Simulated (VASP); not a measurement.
# GW on CsSnBr3

How does the gap of CsSnBr3 change from the starting functional to GW? The cell has space group Pm-3m, a computed entry that need not be the common form of this compound. The start is a computed cell from the Materials Project.

Calculated with VASP 6.6.1; PBE; plane waves and PAW (Cs_sv_GW, Sn_d_GW, Br_GW), in the first sound run; inputs show where later runs differ.

## (1) Set-up

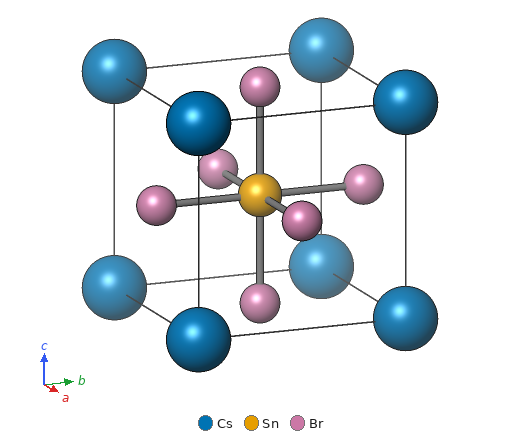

Start, viewed slightly off an axis; caesium blue, tin orange, bromine pink. Some periodic images of atoms are drawn too.

Coordinates:

```cif
data_structure
_symmetry_space_group_name_H-M 'Pm-3m'
_symmetry_Int_Tables_number 221
_cell_length_a 5.8390
_cell_length_b 5.8390
_cell_length_c 5.8390
_cell_angle_alpha 90.000
_cell_angle_beta 90.000
_cell_angle_gamma 90.000
_cell_volume 199.07
loop_
_atom_site_label
_atom_site_type_symbol
_atom_site_symmetry_multiplicity
_atom_site_Wyckoff_symbol
_atom_site_fract_x
_atom_site_fract_y
_atom_site_fract_z
_atom_site_occupancy
Cs1 Cs 1 a 0.00000 0.00000 0.00000 1
Sn1 Sn 1 b 0.50000 0.50000 0.50000 1
Br1 Br 3 c 0.50000 0.00000 0.50000 1
```

## (2) Empty bands, functional PBE

ALGO = Exact makes the empty bands from the converged ground state in one step. LOPTICS writes the k-derivatives of the orbitals (WAVEDER), which give the long-wavelength limit of the screening.

File INCAR:

```
SYSTEM = CsSnBr3
PREC = Accurate
ENCUT = 300
ISMEAR = 0
SIGMA = 0.01
LREAL = .FALSE.
GGA = PE
NBANDS = 752
ALGO = Exact
NELM = 1
LWAVE = .TRUE.
LCHARG = .FALSE.
LOPTICS = .TRUE.
NEDOS = 1000
CSHIFT = 0.1
```

File POSCAR:

```
CsSnBr3
1.0
    5.8390056100      0.0000000000      0.0000000000
    0.0000000000      5.8390056100      0.0000000000
    0.0000000000      0.0000000000      5.8390056100
Cs Sn Br
1 1 3
Direct
    0.0000000000      0.0000000000      0.0000000000
    0.5000000000      0.5000000000      0.5000000000
    0.5000000000      0.0000000000      0.5000000000
    0.5000000000      0.5000000000      0.0000000000
    0.0000000000      0.5000000000      0.5000000000
```

File KPOINTS:

```
Automatic mesh
0
Gamma
4 4 4
0 0 0
```

The projector-augmented-wave data sets are Cs_sv_GW, Sn_d_GW and Br_GW (PBE family, release 64).

Command:

```sh
$ mpirun -np 8 vasp_std
```

Log:

```text
[banner, memory and clock lines left out]
running    8 mpi-ranks, on    1 nodes
 distrk:  each k-point on    8 cores,    1 groups
 distr:  one band on    1 cores,    8 groups

 POSCAR found type information on POSCAR CsSnBr
 POSCAR found :  3 types and       5 ions
|                                                                             |
|           W    W    AA    RRRRR   N    N  II  N    N   GGGG   !!!           |
|           W    W   A  A   R    R  NN   N  II  NN   N  G    G  !!!           |
|           W    W  A    A  R    R  N N  N  II  N N  N  G       !!!           |
|           W WW W  AAAAAA  RRRRR   N  N N  II  N  N N  G  GGG   !            |
|           WW  WW  A    A  R   R   N   NN  II  N   NN  G    G                |
|           W    W  A    A  R    R  N    N  II  N    N   GGGG   !!!           |
|                                                                             |
|     For optimal performance we recommend to set                             |
|       NCORE = 2 up to number-of-cores-per-socket                            |
|     NCORE specifies how many cores store one orbital (NPAR=cpu/NCORE).      |
|     This setting can greatly improve the performance of VASP for DFT.       |
|     The default, NCORE=1 might be grossly inefficient on modern             |
|     multi-core architectures or massively parallel machines. Do your        |
|     Unfortunately you need to use the default for GW and RPA                |
|     calculations (for HF NCORE is supported but not extensively tested      |
|     yet).                                                                   |
|                                                                             |

 LDA part: xc-table for (Slater+PW92), standard interpolation
 found WAVECAR, reading the header
  number of bands has changed, file:    28 present:   752
  trying to continue reading WAVECAR, but it might fail
 POSCAR, INCAR and KPOINTS ok, starting setup
 FFT: planning ... GRIDC
 FFT: planning ... GRID_SOFT
 FFT: planning ... GRID
 reading WAVECAR
 random initialization beyond band           28
 the WAVECAR file was read successfully
 initial charge from wavefunction
 entering main loop
       N       E                     dE             d eps       ncg     rms          rms(c)
DIA:   1    -0.174359513560E+02   -0.17436E+02    0.00000E+00     0   0.000E+00
   1 F= -.17435951E+02 E0= -.17435951E+02  d E =-.953465E-23
 writing wavefunctions
 optical routines
 imaginary and real dielectric function
 recalculating local potential from charge density
 direction            1
 direction            2
 direction            3
```

It took 26 s on 8 MPI ranks of Intel Xeon 6975P-C (Granite Rapids), shared host; peak memory 2.8 GiB.

The logs omit lines about the potential files and the build; timing stands in the text.

OUTCAR, selected parts (step 2):

```text
ion  position               nearest neighbor table
   1  0.000  0.000  0.000-
   2  0.500  0.500  0.500-   3 2.92   4 2.92   5 2.92   4 2.92   3 2.92   5 2.92
   3  0.500  0.000  0.500-   2 2.92   2 2.92
   4  0.500  0.500  0.000-   2 2.92   2 2.92
   5  0.000  0.500  0.500-   2 2.92   2 2.92

  LATTYP: Found a simple cubic cell.
 ALAT       =     5.8390056100

 Subroutine GETGRP returns: Found 48 space group operations
 (whereof 48 operations were pure point group operations)

The static configuration has the point symmetry O_h .

 Found     10 irreducible k-points:

   k-points           NKPTS =     10   k-points in BZ     NKDIM =     10   number of bands    NBANDS=    752

   dimension x,y,z NGX =    36 NGY =   36 NGZ =   36
   dimension x,y,z NGXF=    72 NGYF=   72 NGZF=   72

   ENCUT  =  300.0 eV  22.05 Ry    4.70 a.u.   8.25  8.25  8.25*2*pi/ulx,y,z

   NELECT =      44.0000    total number of electrons

 k-points in reciprocal lattice and weights: Automatic mesh
   0.00000000  0.00000000  0.00000000       0.016
   0.25000000  0.00000000  0.00000000       0.094
   0.50000000  0.00000000  0.00000000       0.047
   0.25000000  0.25000000  0.00000000       0.188
   0.50000000  0.25000000  0.00000000       0.188
   0.50000000  0.50000000  0.00000000       0.047
   0.25000000  0.25000000  0.25000000       0.125
   0.50000000  0.25000000  0.25000000       0.188
   0.50000000  0.50000000  0.25000000       0.094
   0.50000000  0.50000000  0.50000000       0.016

 average (electrostatic) potential at core
       1 -72.1159       2 -79.3613       3 -63.9564       4 -63.9564       5 -63.9564

 E-fermi :   2.2201

 k-point     1 :       0.0000    0.0000    0.0000
  band No.  band energies     occupation
    ...
     18      -0.8356      2.00000
     19      -0.8356      2.00000
     20      -0.7056      2.00000
     21      -0.7056      2.00000
     22      -0.7056      2.00000
     23       4.4032      0.00000
     24       5.4480      0.00000
     25       5.4480      0.00000
     26       6.0986      0.00000
     27       6.0986      0.00000
    ...

 k-point     2 :       0.2500    0.0000    0.0000
  band No.  band energies     occupation
    ...
     18      -0.9153      2.00000
     19      -0.9043      2.00000
     20      -0.7715      2.00000
     21      -0.7715      2.00000
     22      -0.6018      2.00000
     23       4.9730      0.00000
     24       5.3725      0.00000
     25       5.8349      0.00000
     26       5.9016      0.00000
     27       6.3198      0.00000
    ...

 k-point     3 :       0.5000    0.0000    0.0000
  band No.  band energies     occupation
    ...
     18      -1.0105      2.00000
     19      -0.9696      2.00000
     20      -0.8220      2.00000
     21      -0.8220      2.00000
     22       0.1688      2.00000
     23       3.6345      0.00000
     24       5.8404      0.00000
     25       6.4652      0.00000
     26       6.4919      0.00000
     27       6.4983      0.00000
    ...

  Total        0.7262114      0.7262114      0.7262114     -0.0000000     -0.0000000      0.0000000
  in kB        5.8446295      5.8446295      5.8446295     -0.0000000     -0.0000000      0.0000000
  external PRESSURE =       5.8446295 kB  Pullay stress =       0.0000000 kB

  energy-cutoff  :      300.00
  volume of cell :      199.07
      direct lattice vectors                 reciprocal lattice vectors
     5.839005610  0.000000000  0.000000000     0.171262038  0.000000000  0.000000000
     0.000000000  5.839005610  0.000000000     0.000000000  0.171262038  0.000000000
     0.000000000  0.000000000  5.839005610     0.000000000  0.000000000  0.171262038

 POSITION                                       TOTAL-FORCE (eV/Angst)
 -----------------------------------------------------------------------------------
      0.00000      0.00000      0.00000         0.000000      0.000000      0.000000
      2.91950      2.91950      2.91950         0.000000      0.000000      0.000000
      2.91950      0.00000      2.91950         0.000000      0.000000      0.000000
      2.91950      2.91950      0.00000         0.000000      0.000000      0.000000
      0.00000      2.91950      2.91950         0.000000      0.000000      0.000000
 -----------------------------------------------------------------------------------
    total drift:                                0.000000      0.000000      0.000000

  FREE ENERGIE OF THE ION-ELECTRON SYSTEM (eV)
  ---------------------------------------------------
  free  energy   TOTEN  =       -17.4359513560 eV

  energy  without entropy=      -17.4359513560  energy(sigma->0) =      -17.43595136

 plasma frequency squared (from intraband transitions) (eV^2)
  --------------------------------------------------------------------------------------
       0.000      -0.000      -0.000
       0.000       0.000       0.000
      -0.000      -0.000       0.000

[... 3 further parts left out ...]
```

WAVECAR now holds 752 bands for 44 electrons. Its independent-particle dielectric tensor has xx, yy, zz = 23.3, 23.3, 23.3 on this mesh, which isn't tested for convergence in mesh or bands and lacks local fields.

(Part 1 of 4 ends here.)

[Lines on the potential files, build, host, timing and source positions are cut from VASP's logs without a mark.]

[Logs are printed without paths, hosts, clocks, repeated set-up lines and the standing remarks that a program may print on its own settings, such as how far it seeks lower states.]

[Hosts, paths, dates, database ids (printed as entryN), source tags and the programs' standing remarks are cut or masked in the printed files.]

[Pressures printed for these runs are not shown converged in the cutoff: they can be off by several GPa and have the wrong sign.]

[In band tables of VASP the shares of atoms and orbitals are scaled to a sum of 1 inside the atoms' spheres.]
